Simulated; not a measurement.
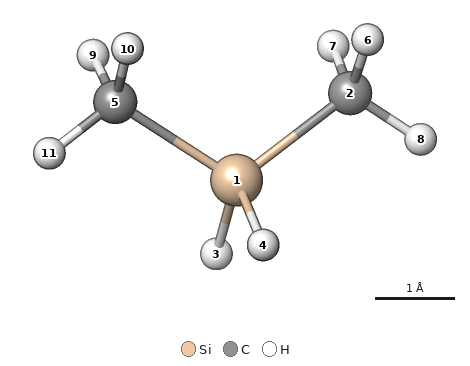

Figure 1. The structure (ball-and-stick view, seen at a tilt; atoms are numbered from 1 in the order of the input).

Single-point calculation, with input and output: C$_{2}$H$_{8}$Si

C$_{2}$H$_{8}$Si, computed with RKS PBE0-D4/def2-TZVPP.

The geometry comes from this level: PBE0-D4/def2-TZVP.

Input file
```yaml
crystal:
  periodic: [false, false, false]
  atoms:
    - {symbol: Si, position_ang: [-0.671296, -0.471946, -0.797053]}
    - {symbol: C, position_ang: [0.716948, -1.505022, -0.083337]}
    - {symbol: H, position_ang: [-1.319183, -1.214560, -1.916314]}
    - {symbol: H, position_ang: [-1.711471, -0.246552, 0.247585]}
    - {symbol: C, position_ang: [-0.046074, 1.178057, -1.421949]}
    - {symbol: H, position_ang: [1.194017, -0.990773, 0.754765]}
    - {symbol: H, position_ang: [1.482521, -1.703224, -0.837713]}
    - {symbol: H, position_ang: [0.344557, -2.465926, 0.279084]}
    - {symbol: H, position_ang: [0.702083, 1.039374, -2.206477]}
    - {symbol: H, position_ang: [0.414683, 1.751451, -0.613619]}
    - {symbol: H, position_ang: [-0.861620, 1.775322, -1.836093]}
basis:
  gaussian: {orbitals: def2-TZVPP}
hamiltonian: {xc: pbe0, dispersion: d4}
output: {orbitals: {seedname: orbitals}}
```

Run as:
```bash
dft run in.yaml --threads 8 --pin off --events-out ev --progress --plain --max-ram 19148MiB
```

Log
```
Functional definition: PBE0
  name "PBE0"
  cite "Adamo & Barone, J. Chem. Phys. 110, 6158 (1999) doi:10.1063/1.478522"
  cite "Perdew, Burke & Ernzerhof, Phys. Rev. Lett. 77, 3865 (1996) doi:10.1103/PhysRevLett.77.3865"
  parent pbe
  parameter a = 0.25
  parameter kappa = 0.804
  parameter beta = 0.06672455060314922
  exchange = (1 - a)*pbe_x(kappa = kappa, mu = beta*pi^2/3) + a*exact_x
  correlation = pbe_c(beta = beta)
1123 factors; their error is unknown
mean field evaluation 1: about -10068.5029 eV, gradient 6.4e1 eV
mean field evaluation 2: about -10065.5417 eV, gradient 6.8e1 eV
mean field evaluation 4: about -10077.6347 eV, gradient 1.3e0 eV
mean field evaluation 8: about -10077.6457 eV, gradient 3.6e-1 eV
mean field -10077.64585601 eV, -370.3466543346 hartree, gradient 4.3e-5 eV, S^2 0.000000; 0 other end points of the search recorded, 0 dependent functions left out
reference -10077.64588811 eV, -370.3466555143 hartree; 17, 17 occupied and 199, 199 virtual orbitals, 1123 factors
Total energy: -10077.79127755 eV, -370.3519984776 hartree
```

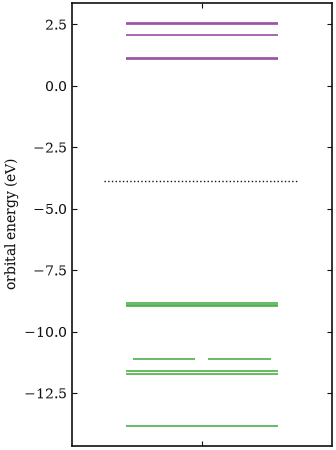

Figure 2. Orbital energies near the frontier; the dotted line parts filled from empty levels, and levels within 0.02 eV of each other stand side by side. Highest filled −8.82 eV, lowest empty 1.07 eV, 9.89 eV apart.

Summary

- outcome: converged
- total energy: −10077.7913 eV
- mean-field energy: −10077.6459 eV
- dispersion energy: −0.1454 eV
- SCF solution under orbital rotations: stable
- HOMO: −8.82 eV
- LUMO: 1.07 eV
- hardware: 8 threads of Intel Xeon @ 2.50GHz, 180 GiB of memory available, shared host
- wall time: 2.4 s (CPU time 12 s)
- peak memory: 0.66 GiB
